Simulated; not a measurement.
**Mg3Te2 (model structure): what the settings do to the optical spectrum**

Aim: to see which settings the spectrum of Mg3Te2 (model structure) depends on, and what each costs. The structure is a model built here, which may or may not match a known phase. It was built so: All Ni replaced by Mg and Se replaced by Te in the R32 structure of Ni3Se2.

Program: an electronic-structure code. Level of theory: DFT, PBE, plane-wave PAW, default files, scalar-relativistic, independent-particle optical response without local fields. Results are calculated unless marked as measured.

**1. Starting point**

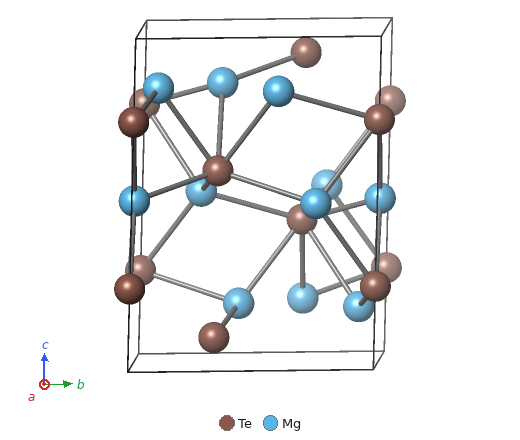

The cell as given, slightly off an axis (tellurium brown, magnesium blue). This picture shows the conventional cell, with its axes. Some periodic images of atoms are drawn too.

**2. Relaxation**

The structure was built or cut out here, so it is relaxed before any spectrum is computed.

This step: DFT, PBE, plane-wave PAW, default files, scalar-relativistic, relaxation.

The input, input.yaml:

```yaml
crystal:
  lattice:
    - [3.40084506, 1.96347881, 2.72965726]
    - [-3.40084506, 1.96347881, 2.72965726]
    - [0.0, -3.92695762, 2.72965726]
  atoms:
    - { symbol: Te, position: [0.75, 0.75, 0.75] }
    - { symbol: Te, position: [0.25, 0.25, 0.25] }
    - { symbol: Mg, position: [0.25, 0.75, 0.5] }
    - { symbol: Mg, position: [0.75, 0.5, 0.25] }
    - { symbol: Mg, position: [0.5, 0.25, 0.75] }
kpoints:
  mp_grid: { grid: [5, 5, 5] }
scf:
  occupations: { method: fermi_dirac, width: 0.05 }
hamiltonian:
  xc: pbe
  pseudopotentials: { kind: paw }
output:
  forces: true
  stress: true
relax:
  f_tol: 0.02
  max_steps: 50
  cell: {}
```

Run with:

```sh
> dft run input.yaml --threads 2 --pin off --max-ram 5120MiB --backend cpu --events-out ev --progress --plain --runs-dir out
```

Numbers of over 12 decimals in the logs are rounded to 6 here.

Output:

```text
Engine: dft, aarch64-unknown-linux-gnu
Pseudopotentials: kind: paw
Pseudopotential: Te, paw, valence charge 16, recommended cutoff 420 eV (normal), Te.paw
Pseudopotential: Mg, paw, valence charge 10, recommended cutoff 420 eV (normal), Mg.paw
Functional definition: PBE
  parameter kappa = 0.804
  parameter beta = 0.066725
  exchange = pbe_x(kappa = kappa, mu = beta*pi^2/3)
[...]
cell:  # Å, volume = 158.8035 Å³
    - [3.679260, 2.124222, 3.386480]
    - [-3.679260, 2.124222, 3.386480]
    - [0, -4.248443, 3.386480]
  atoms:
    - { symbol: Te, position: [0.729130, 0.729130, 0.729130] }
    - { symbol: Te, position: [0.270870, 0.270870, 0.270870] }
    - { symbol: Mg, position: [0.235144, 0.764856, 0.500000] }
    - { symbol: Mg, position: [0.764856, 0.500000, 0.235144] }
    - { symbol: Mg, position: [0.500000, 0.235144, 0.764856] }
[key lines of the parts left out:]
SCF converged after 7 iterations
Free energy (F): -19732.772387 eV
Fermi energy:    6.665892 eV
P = ⅓ Tr σ = -0.0125 GPa (-0.125 kbar)
```

The job ended after 41 s (2 threads of Arm Neoverse V2, shared host; peak memory 0.4 GiB).

Relaxation path:

```
step  energy less that of the first step (eV)  largest force component (eV/Å)  pressure (GPa)  volume (Å³)
   1                                   0.0000                          1.7395           20.43       109.36
   2                                  -1.5256                          0.2731            8.49       125.42
   3                                  -2.0366                          0.0781            3.09       140.64
   4                                  -2.1587                          0.0354            0.52       152.04
   5                                  -2.1647                          0.0199           -0.01       154.76
   6                                  -2.1654                          0.0373            0.06       154.68
   7                                  -2.1659                          0.0096           -0.02       154.65
  8*                                  -2.1985                          0.0108            0.41       154.65
   9                                  -2.2094                          0.0017            0.17       156.80
  10                                  -2.2165                          0.0209            0.00       158.94
  11                                  -2.2167                          0.0008           -0.01       158.80
 12*                                  -2.2171                          0.0008           -0.01       158.80
```

Relaxation steps marked * repeat the geometry before them on a plane-wave basis chosen anew for their cell, so energy and pressure can jump there.

Forces are held to the 6 operations that the run works with; a distortion that breaks them can't arise in this run.

```
     cell as run  before  after   change
           a (Å)   4.782  5.433  +13.6 %
           b (Å)   4.782  5.433  +13.6 %
           c (Å)   4.782  5.433  +13.6 %
           α (°)   90.65  85.25   -6.0 %
           β (°)   90.65  85.25   -6.0 %
           γ (°)   90.65  85.25   -6.0 %
volume (Å³/atom)   21.87  31.76  +45.2 %
```

The atoms that moved most (Å, as changes of fractional coordinates times the final cell):

```
atom      dx      dy      dz  length
 Te1   0.000   0.000  -0.212   0.212
 Te2   0.000   0.000   0.212   0.212
 Mg5   0.055  -0.095   0.000   0.109
 Mg4   0.055   0.095   0.000   0.109
 Mg3  -0.109   0.000   0.000   0.109
```

Final coordinates:

```xyz
5
Lattice="3.6793 2.1242 3.3865 -3.6793 2.1242 3.3865 0.0000 -4.2484 3.3865" Properties=species:S:1:pos:R:3 pbc="T T T"
Te    0.0000    0.0000    7.4076
Te    0.0000    0.0000    2.7519
Mg   -1.9490    0.0000    5.0797
Mg    0.9745    1.6878    5.0797
Mg    0.9745   -1.6878    5.0797
```

The relaxation ends with a largest force component of 8.5e-4 eV/Å and a pressure of -0.01 GPa.

**3. Spectrum**

With the density converged, the vertical transitions are summed over the zone.

This step: DFT, PBE, plane-wave PAW, default files, scalar-relativistic, independent-particle optical response without local fields.

The input, input.yaml:

```yaml
crystal:
  lattice:
    - [3.6792598077, 2.1242216404, 3.3864796229]
    - [-3.6792598077, 2.1242216404, 3.3864796229]
    - [0.0, -4.2484432808, 3.3864796229]
  atoms:
    - { symbol: Te, position: [0.7291301938, 0.7291301938, 0.7291301938] }
    - { symbol: Te, position: [0.2708698062, 0.2708698062, 0.2708698062] }
    - { symbol: Mg, position: [0.2351435831, 0.7648564169, 0.5] }
    - { symbol: Mg, position: [0.7648564169, 0.5, 0.2351435831] }
    - { symbol: Mg, position: [0.5, 0.2351435831, 0.7648564169] }
kpoints:
  mp_grid: { grid: [6, 6, 6] }
scf:
  occupations: { method: fermi_dirac, width: 0.1 }
hamiltonian:
  xc: pbe
  pseudopotentials: { kind: paw }
output:
  optics:
    e_range: [0, 25]
    de: 0.05
    sigma: 0.1
    drude_damping: 0.1
    nscf_kmesh: { grid: [6, 6, 6] }
    bands: auto
```

Output:

```text
[...]
Crystal: 5 atoms, lattice volume = 158.803 Å³
Basis set: ecut = 420 eV, 3065 PW (Γ)
Bands: 38, of which v1, the nominal top of the filled ones, is band 31 counted from 1 (30 counted from 0)
[...]
k-points: 32 of 216 (time reversal used)
[...]
SCF 1 converged in 10 iterations: F = -19732.832779 eV  dr2 = 1.92e-12
[...]
SCF converged after 10 iterations
Free energy (F): -19732.832779 eV
[...]
Fermi energy:    6.595757 eV
[...]
(head of the table of spectra)
# intraband_term = drude
# n_periodic_directions = 3
# eps1_interband_at_0(xx yy zz xy xz yz) = 76.347448 76.347448 110.298400 -0.000000 0.000000 0.000000
# eps1_interband_at_0_completed(xx yy zz) = 76.361905 76.361905 110.312771
# k_sum = mesh_cells
# eps2_relative_error = 0.0063
# drude_weight_relative_error = 0.0027
# eps1_interband_at_0_relative_error = 0.0133
# f_sum_interband_n_eff(xx yy zz) = 42.296927 42.296927 42.005669
# f_sum_interband_n_eff_momentum_only(xx yy zz) = 18.267531 18.267531 17.959155
# fermi_ev = 6.595346
# fermi_mp_grid = 6 6 6
# fermi_mp_shift = 0 0 0
# occupation_method = fermi_dirac
# smearing_width_ev = 1e-1
# drude_damping_ev = 1e-1
# drude_plasma_energy_squared_ev2(xx yy zz xy xz yz) = 16.741960 16.741960 20.028477 0.000000 0.000000 0.000000
# drude_plasma_energy_ev(xx yy zz) = 4.091694 4.091694 4.475319
# f_sum_intraband_n_eff(xx yy zz) = 1.928198 1.928198 2.306712
# f_sum_n_eff(xx yy zz) = 44.225125 44.225125 44.312381 of n_electrons = 62.000000
```

Elapsed: 5.7 min, on 2 threads; peak memory 1.5 GiB.

Numbers from this step:

```
main peak of the optical conductivity above 1 eV, first axis : 5.003 eV
centre of weight of the strongest loss peak in the window    : 13.04 eV
Drude plasma energy, first axis                              : 4.092 eV
bands summed                                                 : 156
spectra valid up to                                          : 39.57 eV
program's estimate of the k-sum error in Im epsilon          : 0.63 %
electrons in the f-sum                                       : 44.23
```

The Im ε has structure finer than the step of the table below, so its rows give means over 2 eV, whole bins alone (the curve runs from 0.3 to 25 eV). Peaks (eV: height): E ∥ x or y 1.2: 14.8, 3.6: 9.98, 4.3: 10.1; E ∥ z 1.2: 17.0, 3.6: 11.0.

Table of Im ε by photon energy; means over each step:

```
photon energy (eV)  E ∥ x or y   E ∥ z
                 2        6.88    7.41
                 4        8.25    8.46
                 6        4.77    4.79
                 8        1.83    1.38
                10       0.621   0.603
                12       0.367   0.389
                14       0.270   0.297
                16       0.183   0.171
                18       0.121   0.107
                20      0.0805  0.0819
                22      0.0506  0.0537
                24      0.0378  0.0334
```

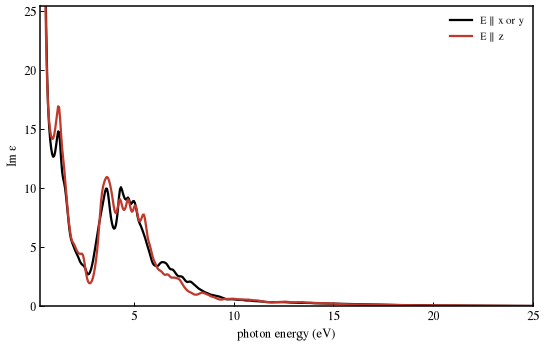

Im ε against photon energy.

**4. Electronic temperature**

Against step 3, at the same geometry, the smearing width changes.

Edit input.yaml of step 3 so:

```diff
@@ -14,3 +14,3 @@
 scf:
-  occupations: { method: fermi_dirac, width: 0.1 }
+  occupations: { method: fermi_dirac, width: 0.3 }
 hamiltonian:
```

Wider smearing eases the sum over k-points of a metal but moves the result away from its zero-temperature value.

Output:

```text
[...]
Crystal: 5 atoms, lattice volume = 158.803 Å³
Basis set: ecut = 420 eV, 3065 PW (Γ)
Bands: 42, of which v1, the nominal top of the filled ones, is band 31 counted from 1 (30 counted from 0)
[...]
k-points: 32 of 216 (time reversal used)
[...]
SCF 1 converged in 9 iterations: F = -19733.212535 eV  dr2 = 3.14e-12
[...]
SCF converged after 9 iterations
Free energy (F): -19733.212535 eV
[...]
Fermi energy:    6.550206 eV
[...]
(head of the table of spectra)
# intraband_term = drude
# n_periodic_directions = 3
[...]
# eps1_interband_at_0_completed(xx yy zz) = 72.728007 72.728007 100.869566
# k_sum = mesh_cells
# eps2_relative_error = 0.0051
# drude_weight_relative_error = 0.0039
# eps1_interband_at_0_relative_error = 0.0059
# f_sum_interband_n_eff(xx yy zz) = 45.001273 45.001273 44.658786
# f_sum_interband_n_eff_momentum_only(xx yy zz) = 18.838747 18.838747 18.516286
# fermi_ev = 6.552928
# fermi_mp_grid = 6 6 6
# fermi_mp_shift = 0 0 0
# occupation_method = fermi_dirac
# smearing_width_ev = 3e-1
# drude_damping_ev = 1e-1
[...]
# drude_plasma_energy_ev(xx yy zz) = 3.669550 3.669550 4.078940
# f_sum_intraband_n_eff(xx yy zz) = 1.550854 1.550854 1.916197
# f_sum_n_eff(xx yy zz) = 46.552128 46.552128 46.574983 of n_electrons = 62.000000
```

It took 10 min on 2 threads; peak memory 1.5 GiB; 16 min of CPU time.

Read-outs, printed or worked out from the files:

| Item | Value |
| --- | --- |
| main peak of the optical conductivity above 1 eV, first axis | 4.995 eV |
| Drude plasma energy, first axis | 3.670 eV |
| bands summed | 174 |
| spectra valid up to | 42.96 eV |
| program's estimate of the k-sum error in Im epsilon | 0.51 % |
| electrons in the f-sum | 46.55 |

The Fermi-Dirac width of 0.3 eV acts as an electron temperature of 3500 K in the carriers' term.

The Im ε, E ∥ x or y has structure finer than the step of the table below, so its rows give means over 1 eV, whole bins alone (the curve runs from 0.3 to 25 eV). Peaks (eV: height): base run 1.2: 14.8, 3.6: 9.98, 4.3: 10.1; electronic temperature 3.6: 9.78, 4.3: 10.00.

The runs together, line E ∥ x or y. The Im ε, E ∥ x or y by photon energy; means over each step:

```
photon energy (eV)  base run  electronic temperature
                 1      15.7                    17.9
                 2      5.64                    5.86
                 3      5.03                    5.96
                 4      8.57                    8.52
                 5      8.19                    8.18
                 6      4.15                    4.08
                 7      2.99                    2.98
                 8      1.81                    1.80
                 9     0.949                   0.948
                10     0.583                   0.582
                11     0.458                   0.459
                12     0.355                   0.357
                13     0.316                   0.313
                14     0.271                   0.270
                15     0.224                   0.224
                16     0.182                   0.182
                17     0.151                   0.151
                18     0.119                   0.118
                19    0.0970                  0.0968
                20    0.0816                  0.0815
                21    0.0636                  0.0635
                22    0.0504                  0.0504
                23    0.0397                  0.0397
                24    0.0388                  0.0387
```

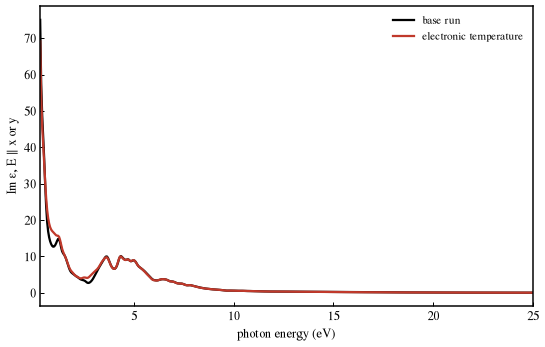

Im ε, E ∥ x or y against photon energy.

The conductivity's main peak above 1 eV stays at 5.00 eV, the Drude plasma energy along the first axis goes from 4.09 to 3.67 eV and the centre of weight of the strongest loss peak stays at 13.0 eV, at 1.7 times the base run's time.

**5. One more variant**

In this try the input is made faulty on purpose, to show what that does.

Edit input.yaml of step 4 so:

```diff
@@ -14,3 +14,4 @@
 scf:
-  occupations: { method: fermi_dirac, width: 0.3 }
+  occupations: { method: fermi_dirac, width: 0.1 }
+  max_iter: 60
 hamiltonian:
@@ -22,5 +23,6 @@
     de: 0.05
-    sigma: 0.1
+    sigma: 0.03
     drude_damping: 0.1
-    nscf_kmesh: { grid: [6, 6, 6] }
+    nscf_kmesh: { grid: [2, 2, 2] }
     bands: auto
+    kdotp_interpolation: "off"
```

Output:

```text
[...]
Crystal: 5 atoms, lattice volume = 158.803 Å³
Basis set: ecut = 420 eV, 3065 PW (Γ)
Bands: 38, of which v1, the nominal top of the filled ones, is band 31 counted from 1 (30 counted from 0)
Symmetry: 6 space group operations
[...]
k-points: 32 of 216 (time reversal used)
[...]
SCF iter   1: F=—  HF=-19732.833008 eV  |F-HF|=—  |Δ(HF+E_count)|=         —  Δρ=1.79e-3  dr2=7.87e-3  ethr=1.77e-3  ⟨swp⟩=8.8  Hψ=6112  notcnv=0  defer=1
[...]
SCF iter  10: F=-19732.832779 eV  HF=-19732.832779 eV  |F-HF|=3.64e-12  |Δ(HF+E_count)|=  2.18e-11  Δρ=3.11e-8  dr2=1.92e-12  ethr=1.00e-12  ⟨swp⟩=3.3  Hψ=3106  notcnv=0
SCF 1 converged in 10 iterations: F = -19732.832779 eV  dr2 = 1.92e-12
[...]
NSCF: frozen V_eff on 4 k-points
WARN: output.optics: on 7 of the rows wanted, those up to 30.669 eV, the interband eps1 + i eps2 is not bounded in the bands left out, and is left empty along some axis. In full: what the bands over the 156 summed would add to the interband eps1 and eps2 is held between a lower and an upper bound (8 Lanczos steps). eps1_interband and eps2_interband are given on every row as the summed bands alone make them. Along an axis, on a row where the two bounds hold the interband eps1 + i eps2 to 0.5 % of its modulus, its cells (eps1_interband_completed, eps2_interband_completed) are given (a cell that is left empty reads nan in the table and null in the record). [rest of the remark cut]
SCF converged after 10 iterations
Free energy (F): -19732.832779 eV
[...]
Internal energy: -19732.717495 eV  (E = F + TS)
E sigma→0 (E₀):  -19732.775137 eV
Entropy (-TS):   -0.115285 eV (-23.057 meV/atom)
Fermi energy:    6.595757 eV
[...]
--- Band table (eV; the first three rows and the last of 32) ---
  k-point 0: bands = [... 27 lower, 3.5271, 3.7535, 3.7535, 5.0134, 5.5891, 5.5891, 8.9766, 8.9766, ... 3 higher]
  k-point 1: bands = [... 27 lower, 3.0917, 3.5315, 3.6426, 5.6330, 5.7536, 6.1347, 8.5260, 9.0447, ... 3 higher]
  k-point 2: bands = [... 27 lower, 2.6433, 3.2848, 3.3418, 5.8668, 6.7904, 7.2807, 7.7570, 8.8511, ... 3 higher]
  k-point 31: bands = [... 27 lower, 2.5001, 2.5001, 2.6882, 8.3479, 8.8954, 9.1695, 9.1695, 9.2978, ... 3 higher]
```

It took 19 s on 2 threads; peak memory 0.47 GiB.

The run finished. A setting was moved off its sound value on purpose, so it serves as a test and not as the result.

The fault put into the input: a coarse mesh summed at its points with narrow lines (output.optics.kdotp_interpolation = "off", output.optics.nscf_kmesh.grid = [2, 2, 2] and output.optics.sigma = 0.03).

The base run's input doesn't have this fault.

**6. Summary of results**

| Item | Value |
| --- | --- |
| main peak of the optical conductivity above 1 eV, first axis | 5.00 eV |
| Drude plasma energy, first axis | 4.09 eV |
| centre of weight of the strongest loss peak in the window, first axis | 13.0 eV |

**Reading.** The Drude plasma energy along the first axis moves in “electronic temperature” (-10 %). Along x the bare Drude plasma energy is 4.1 eV; Re ε first rises through zero at 2.26 eV, far lower, because interband transitions screen the carriers. Im ε is 3.9 there, so the loss peak at that energy is weak. In the base run ε includes the program's bounded estimate of what the bands above those summed add. The carriers' damping of 0.1 eV is typed, not computed; at 0.8 eV the carriers give 23 % of Im ε along the first axis; the rest comes from the sum over bands, which at low energy also holds close bands and the noise of the mesh. Spin-orbit coupling is left out although heavy atoms are present. The cell grew by 45 % in the relaxation, which can come from the guessed start or, where layers or molecules are weakly bound, from the missing dispersion term; a larger cell lowers ε. The Fermi-Dirac width of 0.1 eV acts as an electron temperature of 1200 K in the carriers' term.

[Logs are printed without paths, hosts, clocks, repeated set-up lines and the standing remarks that a program may print on its own settings, such as how far it seeks lower states.]

[Hosts, paths, dates, database ids (printed as entryN), source tags and the programs' standing remarks are cut or masked in the printed files.]
